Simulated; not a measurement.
# V_O in CaO (Fm-3m), charge +2, part 2 of 2

How does the lattice of CaO (Fm-3m) respond to V_O at charge +2, and which states lie at the filling edge? The model is a cell of 54 host atoms with 1 O taken out.

Plane-wave PAW DFT, r2SCAN; relaxation and single points of a defect supercell at fixed charge in a uniform background.

So far: Set-up; Relaxation, r2SCAN.

### 3. Single point

Level of this step: plane-wave PAW DFT, r2SCAN; single point of a charged defect supercell on the structure relaxed with r2SCAN; PAW set soft_1.

The relaxed structure is kept and the sampling changed to a 2×2×2 shifted mesh. This run also reports how far each state near the gap is spread.

The sampling is now a 2×2×2 shifted mesh.

Contents of qp2.point/input.yaml:

```yaml
crystal:
  checkpoint: "../qp2.relax.run"
  host: checkpoint
total_charge: 2
basis:
  ecutwfc: 500
  xc_grid: 2
hamiltonian:
  xc: r2scan
  pseudopotentials: { kind: paw, paw: { folder: soft_1 } }
kpoints:
  mp_grid: { grid: [2, 2, 2], shift: [0.5, 0.5, 0.5] }
scf:
  occupations: { method: fermi_dirac, width: 0.01 }
  max_iter: 80
output:
  forces: true
  eigenvalues: true
  charged_corrections:
    epsilon: 3.85
    static_epsilon: 16.67
    defect_position: [0.5, 0.5, 0.5]
  eigenstates: { localisation: true }
  populations: true
  band_densities: [{ bands: [v1, v1] }, { bands: [c1, c1] }]
  write_density: true
  write_potential: true
  volumetric_format: npy
checkpoint:
  read: "../qp2.relax.run"
  write: "../qp2.point.run"
  compress: false
  write_wavefunctions: false
  write_every: 100000
```

The run is started by

```bash
$ dft run input.yaml --threads 4 --pin off --max-ram 15073MiB --backend cpu --events-out ev --progress --plain --runs-dir out
```

Numbers of over 12 decimals in the logs are rounded to 6 here.

The program printed:

```text
[...]
crystal.checkpoint: the structure is that of <dir>, a `relax` run, at its step 4: its result, under r2scan at a charge of 2 e; 53 atoms read, 0 with a starting moment; crystal.structure_sha256 for this input is
[...]
Crystal: 53 atoms, lattice volume = 679.343 Å³
Basis set: ecut = 500 eV, 17153 PW (Γ), exchange–correlation on 144×144×144 points (8 copies of the dense FFT grid, shifted against one another)
Bands: 265, of which v1, the nominal top of the filled ones, is band 212 counted from 1 (211 counted from 0)
Symmetry: 1 space group operations
[...]
k-points: 4 of 8 (time reversal used)
[...]
Stability of the state it starts from, as read at its close in the unpolarized treatment: not read negative (Ritz values of 1 − χ₀K, real part plus size of imaginary part, from 1.1 to 2.1, by its mixing steps under no symmetry)
[...]
SCF iter   6: F=-64086.834613 eV  HF=-64086.834613 eV  |F-HF|=2.36e-8  |Δ(HF+E_count)|=   9.67e-8  Δρ=2.96e-6  dr2=5.62e-8  dr2_τ=7.70e-9  ethr=2.36e-11  ⟨swp⟩=21.5  Hψ=8377  notcnv=0
SCF 1 converged in 6 iterations: F = -64086.834613 eV  dr2 = 5.62e-8
[...]
SCF converged after 6 iterations
Free energy (F): -64086.834613 eV
[...]
Internal energy: -64086.834613 eV  (E = F + TS)
E sigma→0 (E₀):  -64086.834613 eV
Fermi energy:    9.613973 eV
[...]
--- Forces (eV/Å), atoms counted from 1 ---
  atom   1  Ca    -0.00069354    -0.00030263     0.00114367
  atom   2  O      0.00268840     0.00196448     0.00194089
  [... 7 atoms left out ...]
  atom  10  O      0.00066262    -0.00870252    -0.00897942
  [... 1 atom left out ...]
  atom  12  O      0.00866740     0.00005483    -0.00763635
  [... 3 atoms left out ...]
  atom  16  O      0.00782273    -0.00687380    -0.00062470
  [... 11 atoms left out ...]
  atom  28  Ca    -0.00594914    -0.00363331     0.03363211
  atom  29  O      0.00862539     0.00671682    -0.00039515
  [... 2 atoms left out ...]
  atom  32  Ca    -0.00593053     0.03282662    -0.00408384
  [... 1 atom left out ...]
  atom  34  Ca    -0.03312583     0.00233130     0.00371694
  [... 9 atoms left out ...]
  atom  44  Ca     0.03250699    -0.00419534    -0.00377746
  [... 1 atom left out ...]
  atom  46  Ca     0.00082049    -0.03277343     0.00300980
  [... 3 atoms left out ...]
  atom  50  Ca     0.00248638     0.00292124    -0.03270356
  [... 3 atoms left out ...]
  max |Σ_I F_I| component: 1.61e-2 eV/Å
--- Charged-cell corrections in eV (Makov–Payne, q = +2.000 e, ε = 3.850 of the electrons, 16.670 with the ions) ---
[...]
E_corr1          = +2.457711  (monopole, q²α_M/2εL)
  F Makov-Payne    = n/a  (the rows are of the electrons' constant alone; dft place-levels tells what screens the charge)
[...]
--- Band table (eV) ---
[...]
[... further k-points left out ...]
--- Löwdin populations: 53 sites ---
  site symbol       q [e]
     0     Ca      8.3116
     1      O      7.3687
  [... 7 atoms left out ...]
     9      O      7.3646
  [... 1 atom left out ...]
    11      O      7.3647
  [... 3 atoms left out ...]
    15      O      7.3647
  [... 11 atoms left out ...]
    27     Ca      8.3175
    28      O      7.3646
  [... 2 atoms left out ...]
    31     Ca      8.3175
  [... 1 atom left out ...]
    33     Ca      8.3175
  [... 9 atoms left out ...]
    43     Ca      8.3175
  [... 1 atom left out ...]
    45     Ca      8.3175
  [... 3 atoms left out ...]
    49     Ca      8.3175
  [... 3 atoms left out ...]
  spilling = 0.018629 (of n_electrons = 424.000000)
--- Band densities, each state counted as filled ---
  window                                       electrons  max residual (eV)  cut levels
  bands: [v1, v1]                               2.000000             3.5e-9           1
  bands: [c1, c1]                               2.000000             3.1e-5           0
```

Run time: 75 s. Hardware: 4 threads of Arm Neoverse V2, shared host; peak memory 4.2 GiB; 4.8 min of CPU time.

Under r2SCAN at a 2×2×2 shifted mesh the largest force component on this structure is 0.03 eV/Å.

From eigenstates.tsv, first k-point; energies on the run's zero. The participation number counts the atoms that a state is spread over, of 53; bands count from 0.

| spin | band | energy (eV) | occupation | participation | largest share on | share |
| --- | --- | --- | --- | --- | --- | --- |
| both | 206 | 8.130 | 2.00 | 18.3 | O2 | 0.10 |
| both | 207 | 8.130 | 2.00 | 18.3 | O2 | 0.10 |
| both | 208 | 8.147 | 2.00 | 19.1 | O20 | 0.08 |
| both | 209 | 8.222 | 2.00 | 21.7 | O53 | 0.07 |
| both | 210 | 8.356 | 2.00 | 21.9 | O47 | 0.07 |
| both | 211 | 8.356 | 2.00 | 21.9 | O4 | 0.07 |
| both | 212 | 10.865 | 0.00 | 9.2 | Ca28 | 0.13 |
| both | 213 | 13.141 | 0.00 | 45.3 | Ca42 | 0.03 |
| both | 214 | 13.141 | 0.00 | 45.3 | Ca38 | 0.03 |
| both | 215 | 13.150 | 0.00 | 42.3 | Ca1 | 0.04 |
| both | 216 | 13.638 | 0.00 | 44.2 | Ca42 | 0.03 |

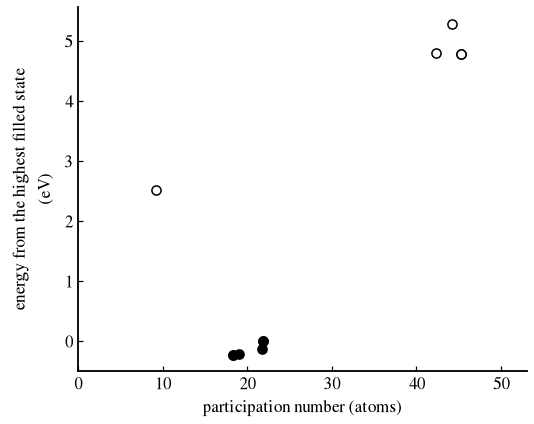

States next to the filling edge at the first k-point: energy against spread. Filled marks are occupied, open marks empty.

Under r2SCAN at the first k-point of a 2×2×2 shifted mesh, the highest filled state is spread over 22 of 53 atoms, and the lowest empty one, 2.51 eV above it, is spread over 9 of 53 atoms.

Löwdin populations of the atoms near the centre, and their excess over far atoms of the same element, which can also hold differences between inequivalent host sites (the log counts sites from 0):

| atom | distance from the centre (Å) | electrons | excess |
| --- | --- | --- | --- |
| Ca34 | 2.47 | 8.317 | -0.002 |
| Ca28 | 2.47 | 8.317 | -0.002 |
| Ca32 | 2.48 | 8.317 | -0.002 |
| Ca46 | 2.48 | 8.317 | -0.002 |
| Ca50 | 2.48 | 8.317 | -0.002 |
| Ca44 | 2.48 | 8.317 | -0.002 |
| O12 | 3.23 | 7.365 | 0.000 |
| O16 | 3.23 | 7.365 | 0.000 |

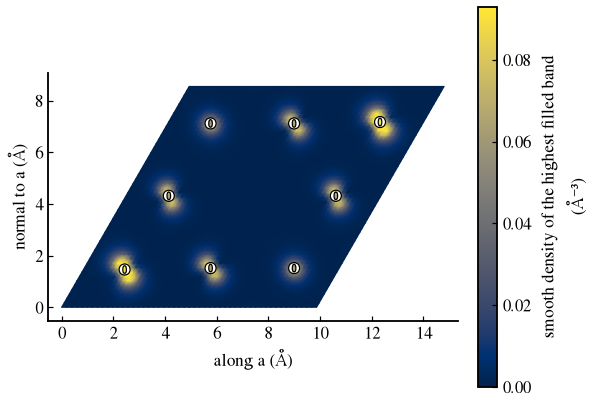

Smooth density of the highest filled band in the ac plane at fractional y = 0.500, through the centre, with atoms of O within 0.45 Å of it.

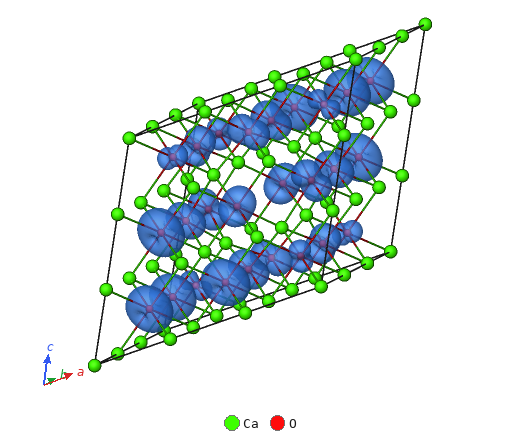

Surface of smooth density of the highest filled band = 0.0084 Å⁻³, which holds about 70 % of the integral of its size. Bonds to atoms that aren't drawn are left out.

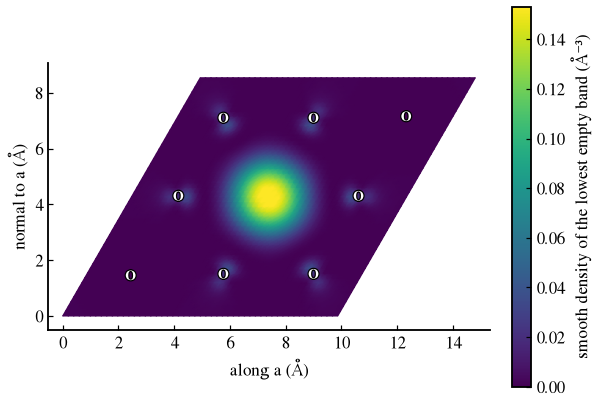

Smooth density of the lowest empty band in the ac plane at fractional y = 0.500, through the centre, with atoms of O within 0.45 Å of it.

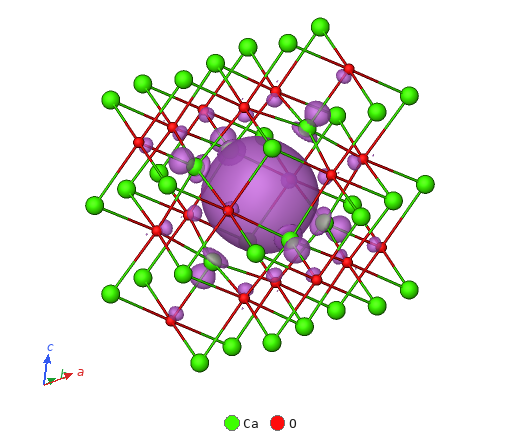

Surface of smooth density of the lowest empty band = 0.022 Å⁻³, which holds about 70 % of the integral of its size. Atoms within 5.5 Å of the centre are drawn.

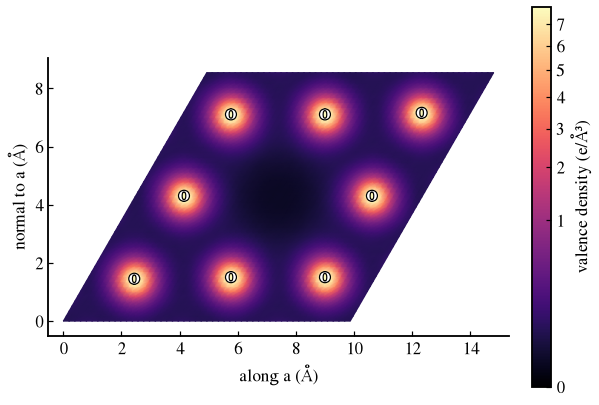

Valence density in the ac plane at fractional y = 0.500, through the centre, with atoms of O within 0.45 Å of it. It is the smooth field of the valence electrons, not physical close to the nuclei. The colour scale is stretched toward low values.

From the caveats of place-levels on the r2SCAN run of this state at a 2×2×2 shifted mesh, each cut to its opening words:

- charge +2: it parts from the run that its charge is read beside by 2 carriers, of which the mean alone is read, by its potential at epsilon 3.85, taken for that of held [...]
- charge +2: its alignment with the host at atomic sites is doubtful: the cell is too small to show whether the defect's potential has decayed: take a larger one

### 4. Summary of results

| Property | Result |
| --- | --- |
| charge | +2 |
| total moment | none, the run has no spin polarisation |
| energy gained in the first finished relaxation of this state as set up | 2.31 eV, from the randomly displaced start |
| largest displacement from the ideal sites | 0.15 Å |
| atoms nearest to the centre | Ca 2.47, Ca 2.47, Ca 2.48, Ca 2.48, Ca 2.48, Ca 2.48 Å |
| correction by place-levels, image charge and alignment (r2SCAN) | 0.43 eV |
| highest filled state at the first k-point | spread over 22 of 53 atoms |
| lowest empty state at the first k-point | 2.51 eV above it, spread over 9 of 53 atoms |

At charge +2 the cell relaxes by 2.31 eV from its start (a figure that depends in part on that start) in its first finished relaxation; after the last one (r2SCAN) atoms stand up to 0.15 Å from the ideal sites; at the first k-point the highest filled state is spread over 22 of 53 atoms and the lowest empty one lies 2.51 eV above it. place-levels (r2SCAN) holds charge +2 at 0 μB, and puts (+2/+1) at 1.47 eV above the valence top, with a gap of 4.15 eV. The energy fell by 2.311 eV from the randomly displaced start; against the sites as typed, Ca34 ends farthest off, by 0.15 Å, once the mean shift is taken out. Against a neutral run at the same places, place-levels reads the difference in charge as narrow (0.92 Å where it is widest against the cell, wide from 1.40 Å); the carrier so read can be that of either run. Keep in mind: r2SCAN makes the gap too small and tends to spread out bound carriers.

[Logs are printed without paths, hosts, clocks, repeated set-up lines and the standing remarks that a program may print on its own settings, such as how far it seeks lower states.]

[Hosts, paths, dates, database ids (printed as entryN), source tags and the programs' standing remarks are cut or masked in the printed files.]

[A defect's name tells the site on which it was built; relaxed atoms can leave that site.]

[For some hosts the program warned that the k-mesh of the response run may be too coarse for force constants and the static dielectric constant; such warnings are not shown here.]
